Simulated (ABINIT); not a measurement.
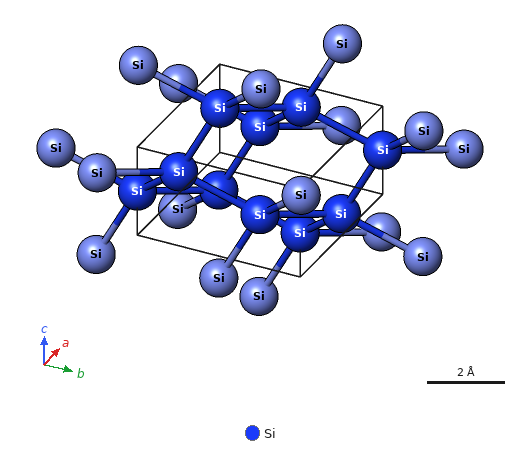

Figure 1. The structure as given in the input (ball-and-stick view of the cell 2 times as large as that of the calculation, set on its symmetry axes, seen at an oblique angle; neighbours outside the cell are drawn fainter). An atom can appear more than once, as a periodic image.

## Geometry relaxation of Si (part 1 of 2)

System: Si (I4₁/amd, 2 atoms in the cell).
Method: Kohn-Sham DFT of a periodic cell, LDA, PseudoDojo NC SR LDA v0.4.1 standard, no spin polarisation (ABINIT 10.8.3).

The structure derives from a Materials Project entry.

### Input
```
# Pseudopotentials
pp_dirpath "./"
pseudos "Si.upf"

# Structure
acell 6.8171093202 6.8171093202 6.8171093202
rprim
    -0.6573525500     0.6573525500     0.3684769329
     0.6573525500    -0.6573525500     0.3684769329
     0.6573525500     0.6573525500    -0.3684769329
ntypat 1
znucl 14
natom 2
typat 1 1
chkprim 0
chksymtnons 0
tolsym 1.0e-6
xred
            1/2            1/2            0.0
            1/4            3/4            1/2

# Plane-wave basis
ecut 435.382180 eV
ecutsm 0.5

# k points
kptopt 1
ngkpt 8 8 8
nshiftk 1
shiftk 0.0 0.0 0.0

# Exchange and correlation
ixc 7

# Bands and occupations
nband 8
occopt 3
tsmear 0.00183747

# SCF cycle
nstep 80
tolvrs 1.0e-12

# Output
iomode 3
prteig 0
prtebands 0
prtwf 0
prtden 0

# Relaxation
ionmov 2
optcell 2
ntime 50
tolmxf 2.0e-5
dilatmx 1.08
```

Run as:
```bash
mpirun --bind-to none -np 4 abinit run.abi > log 2>&1
```

### The program's output
```
.Version 10.8.3 of ABINIT
 Symmetries : space group I4_1/a m d (#141); Bravais tI (body-center tetrag.)
================================================================================
 Values of the parameters that define the memory need of the present run
     intxc =       0    ionmov =       2      iscf =       7    lmnmax =       6
     lnmax =       6     mgfft =      30  mpssoang =       3    mqgrid =    3001
     natom =       2  nloc_mem =       1    nspden =       1   nspinor =       1
    nsppol =       1      nsym =      16    n1xccc =    2501    ntypat =       1
    occopt =       3   xclevel =       1
       mpw =         793          nfft =       27000          nkpt =          59
================================================================================
================================================================================

--------------------------------------------------------------------------------
------------- Echo of variables that govern the present computation ------------
--------------------------------------------------------------------------------
 -outvars: echo values of preprocessed input variables --------
            acell      6.8171093202E+00  6.8171093202E+00  6.8171093202E+00 Bohr
              amu      2.80855000E+01
          chkprim           0
      chksymtnons           0
          dilatmx      1.08000000E+00
             ecut      1.60000000E+01 Hartree
           ecutsm      5.00000000E-01 Hartree
           ionmov           2
                       outvar_i_n : Printing only first  50 k-points.
              ixc           7
                       outvar_i_n : Printing only first  50 k-points.
         kptrlatt        8    0    0      0    8    0      0    0    8
          kptrlen      4.01911605E+01
            natom           2
            nband           8
            ngfft          30      30      30
             nkpt          59
            nstep          80
             nsym          16
            ntime          50
           ntypat           1
                       prtocc : prtvol=0, do not print more k-points.
           occopt           3
          optcell           2
           prtden           0
        prtebands           0
           prteig           0
            prtwf           0
            rprim     -6.5735255000E-01  6.5735255000E-01  3.6847693290E-01
                       6.5735255000E-01 -6.5735255000E-01  3.6847693290E-01
                       6.5735255000E-01  6.5735255000E-01 -3.6847693290E-01
          spgroup         141
           tolmxf      2.00000000E-05
           tolsym      1.00000000E-06
           tolvrs      1.00000000E-12
           tsmear      1.83747000E-03 Hartree
            typat      1  1
                       outvars : Printing only first  50 k-points.
           xangst     -3.8271464984E-17 -3.8271464984E-17  1.3292653888E+00
                       2.3713723030E+00  2.3500188930E-16  6.6463269442E-01
            xcart     -7.2322587257E-17 -7.2322587257E-17  2.5119475336E+00
                       4.4812441953E+00  4.4408920985E-16  1.2559737668E+00
             xred      5.0000000000E-01  5.0000000000E-01 -1.6138952511E-17
                       2.5000000000E-01  7.5000000000E-01  5.0000000000E-01
            znucl       14.00000

================================================================================

 chkinp: Checking input parameters for consistency.

================================================================================
== DATASET  1 ==================================================================

--- !DatasetInfo
iteration_state: {dtset: 1, }
dimensions: {natom: 2, nkpt: 59, mband: 8, nsppol: 1, nspinor: 1, nspden: 1, mpw: 793, }
cutoff_energies: {ecut:  16.0, pawecutdg:  -1.0, }
electrons: {nelect:   8.00000000E+00, charge:   0.00000000E+00, occopt:   3.00000000E+00, tsmear:   1.83747000E-03, }
meta: {optdriver: 0, ionmov: 2, optcell: 2, iscf: 7, paral_kgb: 0, }
...

 Exchange-correlation functional for the present dataset will be:
  LDA: Perdew-Wang 92 LSD fit to Ceperley-Alder data - ixc=7
  J.P.Perdew and Y.Wang, PRB 45, 13244 (1992)

 Real(R)+Recip(G) space primitive vectors, cartesian coordinates (Bohr,Bohr^-1):
 R(1)= -4.4812442  4.4812442  2.5119475  G(1)=  0.0000000  0.1115762  0.1990487
 R(2)=  4.4812442 -4.4812442  2.5119475  G(2)=  0.1115762  0.0000000  0.1990487
 R(3)=  4.4812442  4.4812442 -2.5119475  G(3)=  0.1115762  0.1115762  0.0000000
 Unit cell volume ucvol=  2.0177520E+02 bohr^3
 Angles (23,13,12)=  9.78034512E+01  9.78034512E+01  1.36756567E+02 degrees

 getcut: wavevector=  0.0000  0.0000  0.0000  ngfft=  30  30  30
         ecut(hartree)=     18.662   => boxcut(ratio)=   2.26299

 getcut : COMMENT -
  Note that boxcut > 2.2 ; recall that boxcut=Gcut(box)/Gcut(sphere) = 2
  is sufficient for exact treatment of convolution.
  Such a large boxcut is a waste : you could raise ecut
  e.g. ecut=   23.893173 Hartrees makes boxcut=2

--- Pseudopotential description ------------------------------------------------
- pspini: atom type   1  psp file is ./Si.upf
  14.00000   4.00000  180309                  znucl, zion, pspdat
12 -1012 2 -1 1510                            pspcod,pspxc,lmax,lloc,mmax
     nproj     2     2     2

   1.06720633E+02                                ecore*ucvol(ha*bohr**3)
--------------------------------------------------------------------------------

================================================================================

=== [ionmov= 2] Broyden-Fletcher-Goldfarb-Shanno method (forces)
================================================================================

--- Iteration: ( 1/50) Internal Cycle: (1/1)
--------------------------------------------------------------------------------

---SELF-CONSISTENT-FIELD CONVERGENCE--------------------------------------------

--- !BeginCycle
iteration_state: {dtset: 1, itime: 1, icycle: 1, }
solver: {iscf: 7, nstep: 80, nline: 4, wfoptalg: 0, }
tolerances: {tolvrs: 1.00E-12, }
...

     iter   Etot(hartree)      deltaE(h)  residm     vres2
 ETOT  1  -8.5058290187363    -8.506E+00 3.138E-02 7.457E-01
 ETOT  2  -8.5095116958949    -3.683E-03 5.026E-03 1.367E-02
 ETOT  3  -8.5095134448798    -1.749E-06 7.634E-04 8.559E-05
 ETOT  4  -8.5095134610981    -1.622E-08 4.323E-04 5.014E-07
 ETOT  5  -8.5095134611687    -7.056E-11 1.416E-04 2.135E-09
 ETOT  6  -8.5095134611690    -3.055E-13 1.182E-04 2.385E-12
 ETOT  7  -8.5095134611690    -2.309E-14 1.124E-04 9.157E-15

 At SCF step    7       vres2   =  9.16E-15 < tolvrs=  1.00E-12 =>converged.

 Cartesian components of stress tensor (hartree/bohr^3)
  sigma(1 1)=  4.71262395E-05  sigma(3 2)=  0.00000000E+00
  sigma(2 2)=  4.71262395E-05  sigma(3 1)=  0.00000000E+00
  sigma(3 3)=  1.92107170E-07  sigma(2 1)=  0.00000000E+00

--- !ResultsGS
iteration_state: {dtset: 1, itime: 1, icycle: 1, }
comment   : Summary of ground state results
lattice_vectors:
- [ -4.4812442,   4.4812442,   2.5119475, ]
- [  4.4812442,  -4.4812442,   2.5119475, ]
- [  4.4812442,   4.4812442,  -2.5119475, ]
lattice_lengths: [   6.81711,    6.81711,    6.81711, ]
lattice_angles: [ 97.803,  97.803, 136.757, ] # degrees, (23, 13, 12)
lattice_volume:   2.0177520E+02
convergence: {deltae: -2.309E-14, res2:  9.157E-15, residm:  1.124E-04, diffor: null, }
etotal    :  -8.50951346E+00
entropy   :   0.00000000E+00
fermie    :   2.92802688E-01
cartesian_stress_tensor: # hartree/bohr^3
- [  4.71262395E-05,   0.00000000E+00,   0.00000000E+00, ]
- [  0.00000000E+00,   4.71262395E-05,   0.00000000E+00, ]
- [  0.00000000E+00,   0.00000000E+00,   1.92107170E-07, ]
pressure_GPa:  -9.2622E-01
xred      :
- [  5.0000E-01,   5.0000E-01,  -1.6139E-17, Si]
- [  2.5000E-01,   7.5000E-01,   5.0000E-01, Si]
cartesian_forces: # hartree/bohr
- [ -0.00000000E+00,  -0.00000000E+00,  -0.00000000E+00, ]
- [ -0.00000000E+00,  -0.00000000E+00,  -0.00000000E+00, ]
force_length_stats: {min:   0.00000000E+00, max:   0.00000000E+00, mean:   0.00000000E+00, }
...

 Integrated electronic density in atomic spheres:
 ------------------------------------------------
 Atom  Sphere_radius  Integrated_density
    1        2.00000          1.74809575
    2        2.00000          1.75850331

---OUTPUT-----------------------------------------------------------------------

 Cartesian coordinates (xcart) [bohr]
 -7.23225872571324E-17 -7.23225872571324E-17  2.51194753355130E+00
  4.48124419526224E+00  4.44089209850063E-16  1.25597376677565E+00
 Reduced coordinates (xred)
  5.00000000000000E-01  5.00000000000000E-01 -1.61389525109109E-17
  2.50000000000000E-01  7.50000000000000E-01  5.00000000000000E-01
 Cartesian forces (fcart) [Ha/bohr]; max,rms= 0.00000E+00 0.00000E+00 (free atoms)
 -0.00000000000000E+00 -0.00000000000000E+00 -0.00000000000000E+00
 -0.00000000000000E+00 -0.00000000000000E+00 -0.00000000000000E+00
 Gradient of E wrt nuclear positions in reduced coordinates (gred)
 -0.00000000000000E+00 -0.00000000000000E+00 -0.00000000000000E+00
 -0.00000000000000E+00 -0.00000000000000E+00 -0.00000000000000E+00
 Scale of Primitive Cell (acell) [bohr]
  6.81710932020000E+00  6.81710932020000E+00  6.81710932020000E+00
 Real space primitive translations (rprimd) [bohr]
 -4.48124419526224E+00  4.48124419526224E+00  2.51194753355130E+00
  4.48124419526224E+00 -4.48124419526224E+00  2.51194753355130E+00
  4.48124419526224E+00  4.48124419526224E+00 -2.51194753355130E+00
 Unitary Cell Volume (ucvol) [Bohr^3]=  2.01775195323164E+02
 Angles (23,13,12)= [degrees]
  9.78034512220752E+01  9.78034512220752E+01  1.36756567165822E+02
 Lengths [Bohr]
  6.81710932041268E+00  6.81710932041268E+00  6.81710932041268E+00
 Stress tensor in cartesian coordinates (strten) [Ha/bohr^3]
  4.71262394764341E-05  0.00000000000000E+00  0.00000000000000E+00
  0.00000000000000E+00  4.71262394764341E-05  0.00000000000000E+00
  0.00000000000000E+00  0.00000000000000E+00  1.92107170143407E-07
 Total energy (etotal) [Ha]= -8.50951346116900E+00

--- Iteration: ( 2/50) Internal Cycle: (1/1)
--------------------------------------------------------------------------------

---SELF-CONSISTENT-FIELD CONVERGENCE--------------------------------------------

--- !BeginCycle
iteration_state: {dtset: 1, itime: 2, icycle: 1, }
solver: {iscf: 7, nstep: 80, nline: 4, wfoptalg: 0, }
tolerances: {tolvrs: 1.00E-12, }
...

     iter   Etot(hartree)      deltaE(h)  residm     vres2
 ETOT  1  -8.5095352008886    -8.510E+00 4.034E-03 1.211E-03
 ETOT  2  -8.5095355478990    -3.470E-07 1.187E-03 4.847E-06
 ETOT  3  -8.5095355487939    -8.950E-10 6.875E-04 3.995E-08
 ETOT  4  -8.5095355488002    -6.263E-12 3.632E-04 5.477E-11
 ETOT  5  -8.5095355488002    -7.105E-15 2.119E-04 2.942E-13

 At SCF step    5       vres2   =  2.94E-13 < tolvrs=  1.00E-12 =>converged.

 Cartesian components of stress tensor (hartree/bohr^3)
  sigma(1 1)=  3.03453399E-05  sigma(3 2)=  0.00000000E+00
  sigma(2 2)=  3.03453399E-05  sigma(3 1)=  0.00000000E+00
  sigma(3 3)= -2.25323696E-06  sigma(2 1)=  0.00000000E+00

--- !ResultsGS
iteration_state: {dtset: 1, itime: 2, icycle: 1, }
comment   : Summary of ground state results
lattice_vectors:
- [ -4.4749087,   4.4749087,   2.5119331, ]
- [  4.4749087,  -4.4749087,   2.5119331, ]
- [  4.4749087,   4.4749087,  -2.5119331, ]
lattice_lengths: [   6.80878,    6.80878,    6.80878, ]
lattice_angles: [ 97.823,  97.823, 136.701, ] # degrees, (23, 13, 12)
lattice_volume:   2.0120390E+02
convergence: {deltae: -7.105E-15, res2:  2.942E-13, residm:  2.119E-04, diffor: null, }
etotal    :  -8.50953555E+00
entropy   :   0.00000000E+00
fermie    :   2.94002081E-01
cartesian_stress_tensor: # hartree/bohr^3
- [  3.03453399E-05,   0.00000000E+00,   0.00000000E+00, ]
- [  0.00000000E+00,   3.03453399E-05,   0.00000000E+00, ]
- [  0.00000000E+00,   0.00000000E+00,  -2.25323696E-06, ]
pressure_GPa:  -5.7310E-01
xred      :
- [  5.0000E-01,   5.0000E-01,  -1.6139E-17, Si]
- [  2.5000E-01,   7.5000E-01,   5.0000E-01, Si]
cartesian_forces: # hartree/bohr
- [ -0.00000000E+00,  -0.00000000E+00,  -0.00000000E+00, ]
- [ -0.00000000E+00,  -0.00000000E+00,  -0.00000000E+00, ]
force_length_stats: {min:   0.00000000E+00, max:   0.00000000E+00, mean:   0.00000000E+00, }
...

 Integrated electronic density in atomic spheres:
 ------------------------------------------------
 Atom  Sphere_radius  Integrated_density
    1        2.00000          1.75228356
    2        2.00000          1.76160765

---OUTPUT-----------------------------------------------------------------------

 Cartesian coordinates (xcart) [bohr]
 -7.22203385101334E-17 -7.22203385101334E-17  2.51193305665733E+00
  4.47490866964929E+00  1.33226762955019E-15  1.25596652832867E+00
 Reduced coordinates (xred)
  5.00000000000000E-01  5.00000000000000E-01 -1.61389525109109E-17
  2.50000000000000E-01  7.50000000000000E-01  5.00000000000000E-01
 Cartesian forces (fcart) [Ha/bohr]; max,rms= 0.00000E+00 0.00000E+00 (free atoms)
 -0.00000000000000E+00 -0.00000000000000E+00 -0.00000000000000E+00
 -0.00000000000000E+00 -0.00000000000000E+00 -0.00000000000000E+00
 Gradient of E wrt nuclear positions in reduced coordinates (gred)
 -0.00000000000000E+00 -0.00000000000000E+00 -0.00000000000000E+00
 -0.00000000000000E+00 -0.00000000000000E+00 -0.00000000000000E+00
 Scale of Primitive Cell (acell) [bohr]
  6.80877543208267E+00  6.80877543208267E+00  6.80877543208267E+00
 Real space primitive translations (rprimd) [bohr]
 -4.47490866964929E+00  4.47490866964929E+00  2.51193305665733E+00
  4.47490866964929E+00 -4.47490866964929E+00  2.51193305665733E+00
  4.47490866964929E+00  4.47490866964929E+00 -2.51193305665733E+00
 Unitary Cell Volume (ucvol) [Bohr^3]=  2.01203904671677E+02
 Angles (23,13,12)= [degrees]
  9.78225944214718E+01  9.78225944214718E+01  1.36701229912830E+02
 Lengths [Bohr]
  6.80877543208267E+00  6.80877543208267E+00  6.80877543208267E+00
 Stress tensor in cartesian coordinates (strten) [Ha/bohr^3]
  3.03453399239412E-05  0.00000000000000E+00  0.00000000000000E+00
  0.00000000000000E+00  3.03453399239412E-05  0.00000000000000E+00
  0.00000000000000E+00  0.00000000000000E+00 -2.25323696468683E-06
 Total energy (etotal) [Ha]= -8.50953554880021E+00

 Difference of energy with previous step (new-old):
           Absolute (Ha)=-2.20876E-05
           Relative     =-2.59564E-06

--- Iteration: ( 3/50) Internal Cycle: (1/1)
--------------------------------------------------------------------------------

---SELF-CONSISTENT-FIELD CONVERGENCE--------------------------------------------

--- !BeginCycle
iteration_state: {dtset: 1, itime: 3, icycle: 1, }
solver: {iscf: 7, nstep: 80, nline: 4, wfoptalg: 0, }
tolerances: {tolvrs: 1.00E-12, }
...

     iter   Etot(hartree)      deltaE(h)  residm     vres2
 ETOT  1  -8.5095500972363    -8.510E+00 2.902E-05 4.452E-03
 ETOT  2  -8.5095513763769    -1.279E-06 1.054E-05 1.649E-05
 ETOT  3  -8.5095513795030    -3.126E-09 1.977E-06 1.340E-07
 ETOT  4  -8.5095513795239    -2.088E-11 6.076E-06 2.140E-10
 ETOT  5  -8.5095513795239    -3.553E-15 1.121E-06 1.127E-12
 ETOT  6  -8.5095513795239    -1.776E-15 3.497E-06 3.493E-15

 At SCF step    6       vres2   =  3.49E-15 < tolvrs=  1.00E-12 =>converged.
```

The LDA cell relaxation behind this (2 atoms in its input) took 11 s on 4 MPI ranks of Arm Neoverse V2. The host was shared with other jobs.
